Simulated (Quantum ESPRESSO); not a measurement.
# LiH (Fm-3m): zone-centre phonons, part 2 of 2

Aim: the zone-centre modes of LiH (Fm-3m).

Quantum ESPRESSO 7.5; DFT LDA, scalar-relativistic, plane waves, PseudoDojo norm-conserving pseudopotentials.

So far. Step 2 (A probe with smearing): A gap of 2.7 eV opens on this mesh, so the crystal is taken as an insulator; the start stands at -4.1 GPa. Step 4 (Self-consistent run for the response): The cell stands at -0.041 GPa, close enough for phonons. The relaxed cell has a = 3.910 Å (conventional setting).

The database entry behind the starting cell differs from later determinations by our own check (the deuteride, about 0.2 % short), so it need not match the best structure at ambient conditions.

## Step 5: Linear response at Γ

At q = 0 one unit cell holds all displacements; symmetry groups them into irreducible representations that are solved one by one. The response to a field gives ε∞ and the Born charges, which polar modes need.

ph.in

```
phonons
&inputph
   prefix = 'x'
   outdir = './tmp'
   fildyn = 'g.dyn'
   tr2_ph = 1.0d-18
   epsil = .true.
/
0.000000000000 0.000000000000 0.000000000000
```

On the command line:

```sh
$ OMP_NUM_THREADS=1 mpirun -n 4 ph.x -nk 4 -in ph.in > ph.out
```

The log of the run:

```text
[banners, grids, parts of the stress and lines that vanish by symmetry left out]
[banner, memory and clock lines left out]
Program PHONON v.7.5

     ./tmp/x.save/

     IMPORTANT: XC functional enforced from input :
     Exchange-correlation= PW
                           (   1   4   0   0   0   0   0)
     Any further DFT definition will be discarded
     Please, verify this is what you really want

     G-vector sticks info

     Reading collected, re-writing distributed wavefunctions in ./tmp/

     Number and degeneracy of irreps per q-point
       N         xq(1)         xq(2)         xq(3)   N irreps
       1   0.000000000   0.000000000   0.000000000       2
        3   3

     Calculation of q =    0.0000000   0.0000000   0.0000000

     phonons

     bravais-lattice index     =            0
     lattice parameter (alat)  =       5.2242  a.u.
     unit-cell volume          =     100.8183 (a.u.)^3
     number of atoms/cell      =            2
     number of atomic types    =            2
     kinetic-energy cut-off    =      74.0000  Ry
     charge density cut-off    =     296.0000  Ry
     convergence threshold     =      1.0E-18
     beta                      =       0.7000
     number of iterations used =            4
     Exchange-correlation= PW
                           (   1   4   0   0   0   0   0)

     celldm(1)=    5.22418  celldm(2)=    0.00000  celldm(3)=    0.00000
     celldm(4)=    0.00000  celldm(5)=    0.00000  celldm(6)=    0.00000

     crystal axes: (cart. coord. in units of alat)
               a(1) = (  0.0000  0.7071  0.7071 )
               a(2) = (  0.7071  0.0000  0.7071 )
               a(3) = (  0.7071  0.7071  0.0000 )

     reciprocal axes: (cart. coord. in units 2 pi/alat)
               b(1) = ( -0.7071  0.7071  0.7071 )
               b(2) = (  0.7071 -0.7071  0.7071 )
               b(3) = (  0.7071  0.7071 -0.7071 )

     Atoms inside the unit cell:

     Cartesian axes

     site n.  atom      mass           positions (alat units)
        1  Li      6.9400   tau(    1) = (    0.00000    0.00000    0.00000  )
        2  H       1.0080   tau(    2) = (    0.70711    0.70711    0.70711  )

     Computing dynamical matrix for
                    q = (   0.0000000   0.0000000   0.0000000 )

     49 Sym.Ops. (with q -> -q+G )

     G cutoff =  204.6295  (   8657 G-vectors)     FFT grid: ( 30, 30, 30)
     number of k points=    29
                       cart. coord. in units 2pi/alat
        k(    1) = (   0.0000000   0.0000000   0.0000000), wk =   0.0039062
        k(    2) = (   0.0883883   0.0883883  -0.0883883), wk =   0.0312500
        k(    3) = (   0.1767767   0.1767767  -0.1767767), wk =   0.0312500
        [... further k-points left out ...]

     PseudoPot. # 1 for Li read from file:
     ./pseudo/Li.upf
     Pseudo is Norm-conserving, Zval =  3.0
     Using radial grid of 1944 points,  4 beta functions with:
                l(1) =   0
                l(2) =   0
                l(3) =   1
                l(4) =   1

     PseudoPot. # 2 for H  read from file:
     ./pseudo/H.upf
     Pseudo is Norm-conserving, Zval =  1.0
     Using radial grid of 1180 points,  3 beta functions with:
                l(1) =   0
                l(2) =   0
                l(3) =   1

     Mode symmetry, O_h (m-3m)  point group:

     Electric field:
     Dielectric constant
     Born effective charges as d Force / d E

     Atomic displacements:
     There are    2 irreducible representations

     Representation     1      3 modes -  To be done

     Representation     2      3 modes -  To be done

     Alpha used in Ewald sum =   2.8000

     Electric Fields Calculation

      iter #   1   av.it.:   4.5
      thresh= 1.000E-02 alpha_mix =  0.700 |ddv_scf|^2 =  2.653E-08

      iter #   2   av.it.:   7.3
      thresh= 1.629E-05 alpha_mix =  0.700 |ddv_scf|^2 =  1.263E-09

      iter #   3   av.it.:   7.4
      thresh= 3.553E-06 alpha_mix =  0.700 |ddv_scf|^2 =  9.357E-12

      iter #   4   av.it.:   7.4
      thresh= 3.059E-07 alpha_mix =  0.700 |ddv_scf|^2 =  1.887E-14

      iter #   5   av.it.:   7.9
      thresh= 1.374E-08 alpha_mix =  0.700 |ddv_scf|^2 =  2.558E-17

      iter #   6   av.it.:   7.8
      thresh= 5.058E-10 alpha_mix =  0.700 |ddv_scf|^2 =  3.871E-19

     End of electric fields calculation

          Dielectric constant in cartesian axis

          (       5.195883145       0.000000000       0.000000000 )
          (       0.000000000       5.195883145       0.000000000 )
          (       0.000000000       0.000000000       5.195883145 )

          Effective charges (d Force / dE) in cartesian axis without acoustic sum rule applied (asr)

           atom    1  Li    Mean Z*:        1.03568
      Ex  (        1.03568       -0.00000       -0.00000 )
      Ey  (       -0.00000        1.03568        0.00000 )
      Ez  (       -0.00000        0.00000        1.03568 )
           atom    2  H     Mean Z*:       -1.04531
      Ex  (       -1.04531       -0.00000       -0.00000 )
      Ey  (       -0.00000       -1.04531       -0.00000 )
      Ez  (       -0.00000       -0.00000       -1.04531 )

          Effective charges Sum: Mean:       -0.00963
             -0.00963       -0.00000       -0.00000
             -0.00000       -0.00963       -0.00000
             -0.00000       -0.00000       -0.00963

          Effective charges (d Force / dE) in cartesian axis with asr applied:
           atom    1  Li    Mean Z*:        1.04050
      E*x (        1.04050       -0.00000        0.00000 )
      E*y (       -0.00000        1.04050        0.00000 )
      E*z (        0.00000        0.00000        1.04050 )
           atom    2  H     Mean Z*:       -1.04050
      E*x (       -1.04050        0.00000       -0.00000 )
      E*y (        0.00000       -1.04050       -0.00000 )
      E*z (       -0.00000       -0.00000       -1.04050 )

     Representation #   1 modes #   1   2   3

     Self-consistent Calculation

      iter #   1   av.it.:   4.0
      thresh= 1.000E-02 alpha_mix =  0.700 |ddv_scf|^2 =  7.720E-09

      iter #   2   av.it.:   7.8
      thresh= 8.786E-06 alpha_mix =  0.700 |ddv_scf|^2 =  3.168E-10

      iter #   3   av.it.:   7.8
      thresh= 1.780E-06 alpha_mix =  0.700 |ddv_scf|^2 =  6.418E-13

      iter #   4   av.it.:   8.0
      thresh= 8.011E-08 alpha_mix =  0.700 |ddv_scf|^2 =  3.374E-15

      iter #   5   av.it.:   7.8
      thresh= 5.809E-09 alpha_mix =  0.700 |ddv_scf|^2 =  2.070E-17

      iter #   6   av.it.:   7.8
      thresh= 4.550E-10 alpha_mix =  0.700 |ddv_scf|^2 =  2.191E-19

     End of self-consistent calculation

     Convergence has been achieved

     Representation #   2 modes #   4   5   6

     Self-consistent Calculation

      iter #   1   av.it.:   5.4
      thresh= 1.000E-02 alpha_mix =  0.700 |ddv_scf|^2 =  3.176E-07

      iter #   2   av.it.:   8.1
      thresh= 5.636E-05 alpha_mix =  0.700 |ddv_scf|^2 =  1.215E-08

      iter #   3   av.it.:   8.3
      thresh= 1.102E-05 alpha_mix =  0.700 |ddv_scf|^2 =  1.707E-11

      iter #   4   av.it.:   7.9
      thresh= 4.132E-07 alpha_mix =  0.700 |ddv_scf|^2 =  8.238E-14

      iter #   5   av.it.:   8.0
      thresh= 2.870E-08 alpha_mix =  0.700 |ddv_scf|^2 =  9.334E-16

      iter #   6   av.it.:   8.1
      thresh= 3.055E-09 alpha_mix =  0.700 |ddv_scf|^2 =  2.404E-18

      iter #   7   av.it.:   7.5
      thresh= 1.551E-10 alpha_mix =  0.700 |ddv_scf|^2 =  3.472E-22

     End of self-consistent calculation

     Convergence has been achieved

     Number of q in the star =    1
     List of q in the star:
          1   0.000000000   0.000000000   0.000000000

          Dielectric constant in cartesian axis

          (       5.195883145       0.000000000       0.000000000 )
          (       0.000000000       5.195883145       0.000000000 )
          (       0.000000000       0.000000000       5.195883145 )

          Effective charges (d Force / dE) in cartesian axis without acoustic sum rule applied (asr)

           atom    1  Li    Mean Z*:        1.03568
      Ex  (        1.03568       -0.00000       -0.00000 )
      Ey  (       -0.00000        1.03568        0.00000 )
      Ez  (       -0.00000        0.00000        1.03568 )
           atom    2  H     Mean Z*:       -1.04531
      Ex  (       -1.04531       -0.00000       -0.00000 )
      Ey  (       -0.00000       -1.04531       -0.00000 )
      Ez  (       -0.00000       -0.00000       -1.04531 )

          Effective charges Sum: Mean:       -0.00963
             -0.00963       -0.00000       -0.00000
             -0.00000       -0.00963       -0.00000
             -0.00000       -0.00000       -0.00963

          Effective charges (d Force / dE) in cartesian axis with asr applied:
           atom    1  Li    Mean Z*:        1.04050
      E*x (        1.04050       -0.00000        0.00000 )
      E*y (       -0.00000        1.04050        0.00000 )
      E*z (        0.00000        0.00000        1.04050 )
           atom    2  H     Mean Z*:       -1.04050
      E*x (       -1.04050        0.00000       -0.00000 )
      E*y (        0.00000       -1.04050       -0.00000 )
      E*z (       -0.00000       -0.00000       -1.04050 )

     Diagonalizing the dynamical matrix

     q = (    0.000000000   0.000000000   0.000000000 )

 **************************************************************************
     freq (    1) =       0.027238 [THz] =       0.908562 [cm-1]
     freq (    2) =       0.027238 [THz] =       0.908562 [cm-1]
     freq (    3) =       0.027238 [THz] =       0.908562 [cm-1]
     freq (    4) =      19.367512 [THz] =     646.030674 [cm-1]
     freq (    5) =      19.367512 [THz] =     646.030674 [cm-1]
     freq (    6) =      19.367512 [THz] =     646.030674 [cm-1]
 **************************************************************************

     Mode symmetry, O_h (m-3m)  point group:

     freq (   1-   3) =          0.9  [cm-1]   --> T_1u G_15  G_4- I
     freq (   4-   6) =        646.0  [cm-1]   --> T_1u G_15  G_4- I
```

The job ended after 28 s (4 MPI ranks of Intel Xeon at 2.50GHz (Skylake/Cascade Lake), shared host; 78 s of CPU time).

Numbers from this step:

```
miss of the charge sum rule                                       : 0.009630 e
largest acoustic frequency at the zone centre before the sum rule : 0.91 cm⁻¹
highest optical zone-centre mode (no LO-TO term)                  : 646.0 cm⁻¹
lowest optical zone-centre mode                                   : 646.0 cm⁻¹
mean high-frequency dielectric constant                           : 5.196
largest Born charge in size (third of the trace)                  : 1.045 e
```

Born charge (rows field, columns displacement), before the sum rule (e), principal values of the symmetric part by kind of site:

| atom | atoms with these values | low | middle | high | mean |
| --- | --- | --- | --- | --- | --- |
| Li1 | 1 | 1.04 | 1.04 | 1.04 | 1.04 |
| H2 | 1 | -1.05 | -1.05 | -1.05 | -1.05 |

In full for H2:

```
-1.05  0.00  0.00
 0.00 -1.05  0.00
 0.00  0.00 -1.05
```

High-frequency dielectric tensor:

```
5.20 0.00 0.00
0.00 5.20 0.00
0.00 0.00 5.20
```

The acoustic modes at Γ come out as far as 0.9 cm⁻¹ from zero, where they should vanish, a small numerical error; the Born charges miss their sum rule by 0.0096 e, which is good.

## Step 6: Modes with the sum rule

A rigid shift of the crystal must cost nothing, but grids and finite bases break this; the acoustic sum rule is imposed before the matrix is diagonalised again. With Born charges the intensities follow, and the static dielectric tensor.

dynmat.in

```
&input
   fildyn = 'g.dyn'
   asr = 'simple'
   fileig = 'dynmat.eig'
   lperm = .true.
/
```

On the command line:

```sh
$ dynmat.x -in dynmat.in > dynmat.out
```

The log of the run:

```text
[banner, memory and clock lines left out]
Program DYNMAT v.7.5

     Reading Dynamical Matrix from file g.dyn
     ...Force constants read
     ...epsilon and Z* read
     A direction for q was not specified:TO-LO splitting will be absent

     Polarizability (A^3 units)
     multiply by 0.416905 for Clausius-Mossotti correction
         4.988344    0.000000    0.000000
         0.000000    4.988344    0.000000
         0.000000    0.000000    4.988344

     IR activities are in (D/A)^2/amu units

# mode   [cm-1]    [THz]      IR
    1     -0.00   -0.0000    0.0000
    2     -0.00   -0.0000    0.0000
    3      0.00    0.0000    0.0000
    4    646.04   19.3677   28.3784
    5    646.04   19.3677   28.3784
    6    646.04   19.3677   28.3784

Electronic dielectric permittivity tensor (relative, adimensional)
         5.195883    0.000000    0.000000
         0.000000    5.195883    0.000000
         0.000000    0.000000    5.195883

 ... with zone-center polar mode contributions
        14.902862   -0.000000   -0.000000
        -0.000000   14.902862    0.000000
        -0.000000    0.000000   14.902862
```

Elapsed: 1 s, on 1 thread.

This step gave:

| Property | Result |
| --- | --- |
| mean static dielectric constant | 14.90 |

Unit eigenvectors of the mass-weighted matrix after the sum rule; no LO-TO term. The modes at Γ (shares of kinetic energy by element, %):

```csv
mode,frequency (cm⁻¹),symmetry,Li %,H %
1,0.0,acoustic,87,13
2,0.0,acoustic,87,13
3,0.0,acoustic,87,13
4,646.0,T1u,13,87
5,646.0,T1u,13,87
6,646.0,T1u,13,87
```

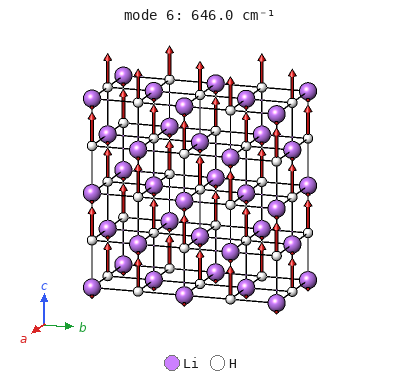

Displacement patterns of mode 6 at Γ; arrows are exaggerated. 1×2×2 conventional cells are drawn. Some periodic images of atoms are drawn too.

Degenerate modes summed, no LO-TO term. Lines of the infrared spectrum (strongest = 100):

```
position (cm⁻¹)  lines merged  label  IR intensity, relative
            646             3    T1u                     100
```

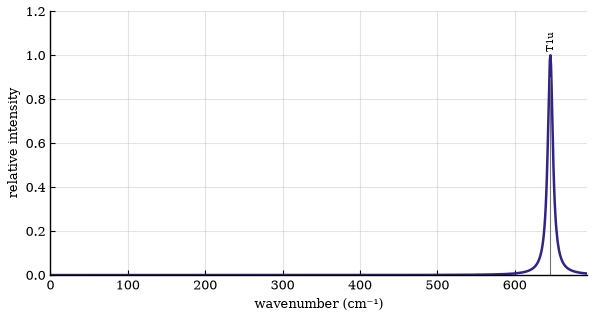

The infrared spectrum, broadened with Lorentzians of width 8 cm⁻¹; bars mark the lines.

Static dielectric tensor (ions relaxed, fixed cell):

```
14.90  0.00  0.00
 0.00 14.90  0.00
 0.00  0.00 14.90
```

The rule moves no optical mode by more than 0.1 cm⁻¹.

## Step 7: The LO-TO splitting (1 0 0)

A longitudinal polar mode sets up a macroscopic field that stiffens it; the term hangs on the direction from which q goes to zero.

dynmat.in

```
&input
   fildyn = 'g.dyn'
   asr = 'simple'
   fileig = 'dynmat.eig'
   q(1) = 1.0
   q(2) = 0.0
   q(3) = 0.0
/
```

On the command line:

```sh
$ dynmat.x -in dynmat.in > dynmat.out
```

The log of the run:

```text
[banner, memory and clock lines left out]
Program DYNMAT v.7.5

     Reading Dynamical Matrix from file g.dyn
     ...Force constants read
     ...epsilon and Z* read

     Polarizability (A^3 units)
     multiply by 0.416905 for Clausius-Mossotti correction
         4.988344    0.000000    0.000000
         0.000000    4.988344    0.000000
         0.000000    0.000000    4.988344

     IR activities are in (D/A)^2/amu units

# mode   [cm-1]    [THz]      IR
    1     -0.00   -0.0000    0.0000
    2     -0.00   -0.0000    0.0000
    3     -0.00   -0.0000    0.0000
    4    646.04   19.3677   28.3784
    5    646.04   19.3677   28.3784
    6   1094.11   32.8007   28.3784
```

Run time: 1.3 s. Hardware: 1 thread.

Read from the output:

| Property | Result |
| --- | --- |
| highest mode moved by the LO-TO term | 1094 cm⁻¹ |

Zone-centre frequencies as printed; negative means imaginary. Modes:

| mode | frequency (cm⁻¹) |
| --- | --- |
| 1 | 0 |
| 2 | 0 |
| 3 | 0 |
| 4 | 646 |
| 5 | 646 |
| 6 | 1094 |

The field moves one mode, from 646 to 1094 cm⁻¹; the others stay.

## Step 8: Summary of results

| Property | Result |
| --- | --- |
| space group after relaxation | Fm-3m |
| volume per atom | 7.47 Å³ |
| gap on the k-mesh | 2.54 eV |
| highest optical zone-centre mode (no LO-TO term) | 646.0 cm⁻¹ |
| highest mode moved by the LO-TO term | 1094 cm⁻¹ |
| mean high-frequency dielectric constant | 5.20 |
| largest Born charge in size (third of the trace) | 1.05 e |
| mean static dielectric constant | 14.9 |
| imaginary optical modes at the zone centre (no q mesh in this session) | none |

In words: At the LDA level the optical modes of LiH (Fm-3m) at the zone centre (no LO-TO term) lie at 646 cm⁻¹. Along the directions run, the highest mode that the macroscopic field moves lies at 1094 cm⁻¹. Lattice motion raises the mean dielectric constant from 5.196 to 14.90. The Lyddane-Sachs-Teller relation holds: (ωLO/ωTO)² is 2.87 and ε₀/ε∞ is 2.87. Left out of this account: PBE with PseudoDojo NC, since it is gradient-corrected and no frozen-mode check or second program bears its response out; PBEsol with PseudoDojo NC, since it is gradient-corrected and no frozen-mode check or second program bears its response out. What is said of the levels holds for those shown. These are harmonic frequencies at zero temperature: anharmonic shifts and linewidths and thermal expansion are left out.

[Host names and launcher messages were left out of these logs when they were recorded.]

[Logs are printed without paths, hosts, clocks, repeated set-up lines and the standing remarks that a program may print on its own settings, such as how far it seeks lower states.]

[Hosts, paths, dates, database ids (printed as entryN), source tags and the programs' standing remarks are cut or masked in the printed files.]
